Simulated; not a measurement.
# CH₆NSn radical: a spread of methods and bases, part 2 of 2

Gaussian basis; the settings change from run to run.

### 6 PBEsol/def2-mTZVPP

Set apart from the defaults: atoms shaken by 0.03 Å, D4 dispersion.

in.yaml

```yaml
crystal:
  periodic: [false, false, false]
  atoms:
    - {symbol: C, position_ang: [-0.806235, 0.864928, -0.931222]}
    - {symbol: Sn, position_ang: [0.939031, 0.468057, 0.317321]}
    - {symbol: N, position_ang: [0.394983, -1.234506, 1.234449]}
    - {symbol: H, position_ang: [-1.029929, -0.042501, -1.551805]}
    - {symbol: H, position_ang: [-0.667991, 1.695534, -1.632263]}
    - {symbol: H, position_ang: [-1.700403, 1.075863, -0.322386]}
    - {symbol: H, position_ang: [2.236173, 0.080548, -0.680447]}
    - {symbol: H, position_ang: [-0.366669, -1.234632, 1.870253]}
    - {symbol: H, position_ang: [1.111589, -1.686071, 1.755174]}
basis:
  gaussian: {orbitals: def2-mTZVPP}
magnetization: {spin_polarized: true, initial_magnetization: 1}
hamiltonian: {xc: {name: PBEsol}, dispersion: d4}
output: {forces: true}
```

The run is started by

```bash
$ dft run in.yaml --threads 4 --pin off --events-out ev --progress --plain --max-ram 10444MiB
```

Log, shortened:

```text
Functional definition: PBEsol
  name "PBEsol"
  cite "Perdew et al., Phys. Rev. Lett. 100, 136406 (2008) doi:10.1103/PhysRevLett.100.136406"
  cite "Perdew, Burke & Ernzerhof, Phys. Rev. Lett. 77, 3865 (1996) doi:10.1103/PhysRevLett.77.3865"
  parent pbesol
[...]
1063 factors; their error is unknown
[...]
mean field -8435.41166633 eV, -309.9956610103 hartree, gradient 5.7e-5 eV, S^2 0.751397; 0 other end points of the search recorded, 0 dependent functions left out
[...]
reference -8435.41171520 eV, -309.9956628060 hartree; 21, 20 occupied and 88, 89 virtual orbitals, 1063 factors
Total energy: -8435.46226081 eV, -309.9975203231 hartree
Atom 0 at    -0.806235     0.864928    -0.931222 Å, force    -0.360792    -0.589017    -0.366678 eV/Å
Atom 1 at     0.939031     0.468057     0.317321 Å, force    -0.726428     1.235098    -0.021497 eV/Å
Atom 2 at     0.394983    -1.234506     1.234449 Å, force     0.075975    -0.576681    -0.803616 eV/Å
Atom 3 at    -1.029929    -0.042501    -1.551805 Å, force     0.208101     0.333098     0.395532 eV/Å
Atom 4 at    -0.667991     1.695534    -1.632263 Å, force     0.190297     0.221073     0.012849 eV/Å
Atom 5 at    -1.700403     1.075863    -0.322386 Å, force     0.096170     0.010576     0.076649 eV/Å
Atom 6 at     2.236173     0.080548    -0.680447 Å, force     0.644964    -0.329500    -0.444549 eV/Å
Atom 7 at    -0.366669    -1.234632     1.870253 Å, force    -1.415213     0.353070     0.669453 eV/Å
Atom 8 at     1.111589    -1.686071     1.755174 Å, force     1.286925    -0.657718     0.481858 eV/Å
Dipole moment:    -0.055511    -0.027412     0.185339 e Å
```

It took 1.2 s on 4 threads of Arm Neoverse V2, shared host.

Largest force 1.605 eV/Å, dipole 0.94 D, ⟨S²⟩ 0.751.

### 7 rPW86-PBE/STO-3G

This run has D3(BJ) dispersion, relativity set to none, the search for lower states set to off.

in.yaml

```yaml
crystal:
  periodic: [false, false, false]
  atoms:
    - {symbol: C, position_ang: [-0.858012, 0.865494, -0.939379]}
    - {symbol: Sn, position_ang: [0.881573, 0.484111, 0.284287]}
    - {symbol: N, position_ang: [0.435328, -1.274157, 1.224639]}
    - {symbol: H, position_ang: [-1.055298, -0.030155, -1.530915]}
    - {symbol: H, position_ang: [-0.671265, 1.710386, -1.601814]}
    - {symbol: H, position_ang: [-1.720308, 1.085274, -0.310608]}
    - {symbol: H, position_ang: [2.231511, 0.052894, -0.718038]}
    - {symbol: H, position_ang: [-0.359776, -1.239021, 1.849880]}
    - {symbol: H, position_ang: [1.204645, -1.701127, 1.724748]}
basis:
  gaussian: {orbitals: STO-3G}
magnetization: {spin_polarized: true, initial_magnetization: 1}
hamiltonian: {xc: {name: rPW86-PBE}, dispersion: d3bj, pseudopotentials: {relativity: none}}
scf: {lower_state_search: off}
```

The command is unchanged.

Log, shortened:

```text
Functional definition: rPW86-PBE
  name "rPW86-PBE"
  cite "Murray, Lee & Langreth, J. Chem. Theory Comput. 5, 2754 (2009) doi:10.1021/ct900365q"
  cite "Perdew, Burke & Ernzerhof, Phys. Rev. Lett. 77, 3865 (1996) doi:10.1103/PhysRevLett.77.3865"
  parent pbe
[...]
580 factors; integrals over basis functions are off by at most 3.1e-5 eV
[...]
mean field -164952.22749764 eV, -6061.8825519027 hartree, gradient 1.4e-6 eV, S^2 0.750579; 0 other end points of the search recorded, 0 dependent functions left out
reference -164952.22757202 eV, -6061.8825546362 hartree; 35, 34 occupied and 8, 9 virtual orbitals, 580 factors
Total energy: -164952.38602553 eV, -6061.8883776954 hartree
Checks for a lower state left out: stability, starts, cluster_reference, orbital_swaps, neighbouring_geometries, increment
```

It took 0.95 s on 4 threads of Arm Neoverse V2, shared host.

⟨S²⟩ 0.751.

### 8 SPW92/def2-TZVPP

This run has high accuracy.

Edit in.yaml of step 7 so:

```diff
@@ -13,5 +13,6 @@
 basis:
-  gaussian: {orbitals: STO-3G}
+  gaussian: {orbitals: def2-TZVPP}
 magnetization: {spin_polarized: true, initial_magnetization: 1}
-hamiltonian: {xc: {name: rPW86-PBE}, dispersion: d3bj, pseudopotentials: {relativity: none}}
-scf: {lower_state_search: off}
+hamiltonian: {xc: {name: SPW92}}
+accuracy: high
+output: {forces: true}
```

The command is unchanged.

Log, shortened:

```text
Functional definition: SPW92
  name "SPW92"
  cite "Dirac, Proc. Camb. Phil. Soc. 26, 376 (1930) doi:10.1017/S0305004100016108"
  cite "Slater, Phys. Rev. 81, 385 (1951) doi:10.1103/PhysRev.81.385"
  cite "Perdew & Wang, Phys. Rev. B 45, 13244 (1992) doi:10.1103/PhysRevB.45.13244"
[...]
3640 factors; integrals over basis functions are off by at most 2.5e-8 eV
[...]
mean field -8424.15624139 eV, -309.5820317729 hartree, gradient 8.5e-8 eV, S^2 0.750961; 0 other end points of the search recorded, 0 dependent functions left out
[...]
reference -8424.15624574 eV, -309.5820319327 hartree; 21, 20 occupied and 175, 176 virtual orbitals, 3640 factors
Total energy: -8424.15624574 eV, -309.5820319327 hartree
Atom 0 at    -0.858012     0.865494    -0.939379 Å, force     0.250684    -0.106154     0.188000 eV/Å
Atom 1 at     0.881573     0.484111     0.284287 Å, force    -0.180164     0.060151     0.047982 eV/Å
Atom 2 at     0.435328    -1.274157     1.224639 Å, force     0.035873     0.252370    -0.499023 eV/Å
Atom 3 at    -1.055298    -0.030155    -1.530915 Å, force    -0.028570    -0.238382    -0.138387 eV/Å
Atom 4 at    -0.671265     1.710386    -1.601814 Å, force     0.088752     0.211665    -0.139473 eV/Å
Atom 5 at    -1.720308     1.085274    -0.310608 Å, force    -0.188255     0.053610     0.180674 eV/Å
Atom 6 at     2.231511     0.052894    -0.718038 Å, force     0.039408    -0.062762    -0.050751 eV/Å
Atom 7 at    -0.359776    -1.239021     1.849880 Å, force    -0.386216     0.025329     0.232905 eV/Å
Atom 8 at     1.204645    -1.701127     1.724748 Å, force     0.368488    -0.195826     0.178073 eV/Å
Dipole moment:    -0.112225     0.030773     0.182737 e Å
```

Run time: 7.5 s. Hardware: 4 threads of Arm Neoverse V2, shared host; peak memory 0.98 GiB.

Largest force 0.560 eV/Å, dipole 1.04 D, ⟨S²⟩ 0.751.

### 9 PBE-QIDH/def2-TZVP

This run has charge +1, multiplicity 1.

Edit in.yaml of step 8 so:

```diff
@@ -13,6 +13,4 @@
 basis:
-  gaussian: {orbitals: def2-TZVPP}
-magnetization: {spin_polarized: true, initial_magnetization: 1}
-hamiltonian: {xc: {name: SPW92}}
-accuracy: high
-output: {forces: true}
+  gaussian: {orbitals: def2-TZVP}
+total_charge: 1
+hamiltonian: {xc: {name: PBE-QIDH}}
```

The command is unchanged.

Log, shortened:

```text
Functional definition: PBE-QIDH
  name "PBE-QIDH"
  cite "Brémond, Sancho-García, Pérez-Jiménez & Adamo, J. Chem. Phys. 141, 031101 (2014) doi:10.1063/1.4890314"
  cite "Perdew, Burke & Ernzerhof, Phys. Rev. Lett. 77, 3865 (1996) doi:10.1103/PhysRevLett.77.3865"
[...]
1170 factors; integrals over basis functions are off by at most 1.4e-3 eV
[...]
mean field -8433.13032910 eV, -309.9118234133 hartree, gradient 4.1e-6 eV, S^2 0.000000; 0 other end points of the search recorded, 0 dependent functions left out; unrestricted orbitals would lower it
6 core orbitals not correlated: weight in the atoms' cores, before any rotation towards them, 1.000 or more for the frozen orbitals, at most 0.000 for the correlated occupied ones
reference -8433.13034200 eV, -309.9118238876 hartree; 14, 14 occupied and 128, 128 virtual orbitals, 1170 factors
second order -21.36724337 eV of doubles, -0.00000000 eV of singles
Total energy: -8440.25275646 eV, -310.1735677911 hartree
```

It took 2.2 s on 4 threads of Arm Neoverse V2, shared host.

### 10 rPW86-PBE/def2-mTZVPP

Options: atoms shaken by 0.03 Å.

in.yaml

```yaml
crystal:
  periodic: [false, false, false]
  atoms:
    - {symbol: C, position_ang: [-0.865557, 0.819958, -0.934548]}
    - {symbol: Sn, position_ang: [0.847257, 0.482592, 0.358927]}
    - {symbol: N, position_ang: [0.452687, -1.296315, 1.194291]}
    - {symbol: H, position_ang: [-1.052122, -0.025353, -1.542065]}
    - {symbol: H, position_ang: [-0.669592, 1.693680, -1.627775]}
    - {symbol: H, position_ang: [-1.701721, 1.052425, -0.289890]}
    - {symbol: H, position_ang: [2.189535, 0.061617, -0.732924]}
    - {symbol: H, position_ang: [-0.416756, -1.200125, 1.847026]}
    - {symbol: H, position_ang: [1.158488, -1.665985, 1.712169]}
basis:
  gaussian: {orbitals: def2-mTZVPP}
magnetization: {spin_polarized: true, initial_magnetization: 1}
hamiltonian: {xc: {name: rPW86-PBE}}
```

Same command.

Log:

```text
Functional definition: rPW86-PBE
  name "rPW86-PBE"
  cite "Murray, Lee & Langreth, J. Chem. Theory Comput. 5, 2754 (2009) doi:10.1021/ct900365q"
  cite "Perdew, Burke & Ernzerhof, Phys. Rev. Lett. 77, 3865 (1996) doi:10.1103/PhysRevLett.77.3865"
  parent pbe
  exchange = rpw86_x
  correlation = pbe_c
1063 factors; their error is unknown
mean field evaluation 1: about -8448.1358 eV, gradient 6.9e1 eV
mean field evaluation 2: about -8358.2860 eV, gradient 1.2e2 eV
mean field evaluation 4: about -8465.7562 eV, gradient 2.1e1 eV
mean field evaluation 8: about -8467.9078 eV, gradient 8.4e-2 eV
mean field evaluation 16: about -8467.8919 eV, gradient 8.3e-5 eV
mean field -8467.89192159 eV, -311.1892883751 hartree, gradient 8.3e-5 eV, S^2 0.751553; 0 other end points of the search recorded, 0 dependent functions left out
reference -8467.89204247 eV, -311.1892928174 hartree; 21, 20 occupied and 88, 89 virtual orbitals, 1063 factors
Total energy: -8467.89204247 eV, -311.1892928174 hartree
```

It took 2.7 s on 4 threads of Arm Neoverse V2, shared host.

⟨S²⟩ 0.752.

### 11 The runs in one table

```csv
level,charge,multiplicity,geometry,functions,energy (eV),time
r2SCANh/def2-TZVP,0,2,scaled,148,-8456.503,14 s
PBE-QIDH/def2-TZVPD,0,2,relaxed,184,-8447.841,36 s
wPBEh/def2-TZVPD,0,2,relaxed,184,-8455.034,3.3 s
B3LYP/ANO-RCC-VTZP,1,1,relaxed,212,-170692.804,2.4 min
PBEsol/def2-mTZVPP,0,2,shaken,109,-8435.462,1.2 s
rPW86-PBE/STO-3G,0,2,relaxed,43,-164952.386,0.95 s
SPW92/def2-TZVPP,0,2,relaxed,196,-8424.156,7.5 s
PBE-QIDH/def2-TZVP,1,1,relaxed,148,-8440.253,2.2 s
rPW86-PBE/def2-mTZVPP,0,2,shaken,109,-8467.892,2.7 s
```

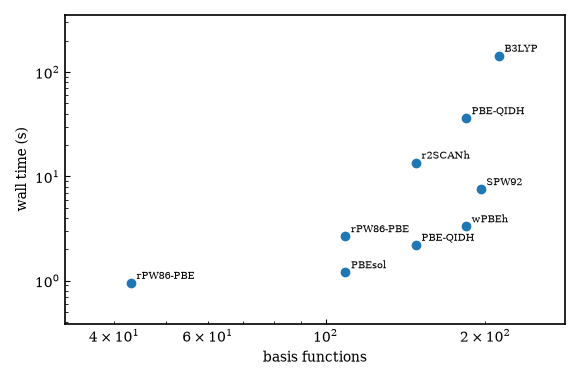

Wall time against the number of basis functions (shared host).

### 12 Results

What follows sums up all 2 parts.

| quantity | value |
| --- | --- |
| runs | 9 |
| quickest | rPW86-PBE/STO-3G, 0.95 s |
| slowest | B3LYP/ANO-RCC-VTZP, 2.4 min |
| spread of total energies, same state and geometry | 156528.2 eV |
| dipole, same state and geometry | 1.01 to 1.05 D |

What this shows: Run time spans a factor of 151, from rPW86-PBE/STO-3G to B3LYP/ANO-RCC-VTZP. The jobs differ in tasks and options as well as level. Total energies at one charge and spin differ by 156528 eV between levels, so only differences within one level mean anything. Some of these runs are scalar-relativistic and others not, which shifts the totals of all-electron atoms past neon by eV; core potentials, where a basis has them, take the core out of the total altogether. At the PBE0-D4/def2-TZVP geometry and in the same state, runs without warnings or point charges leave forces up to 0.56 eV/Å (SPW92/def2-TZVPP), against 1.9 eV/Å where the atoms were moved. At that geometry and state the dipole changes by 4 % between the lowest and highest value.
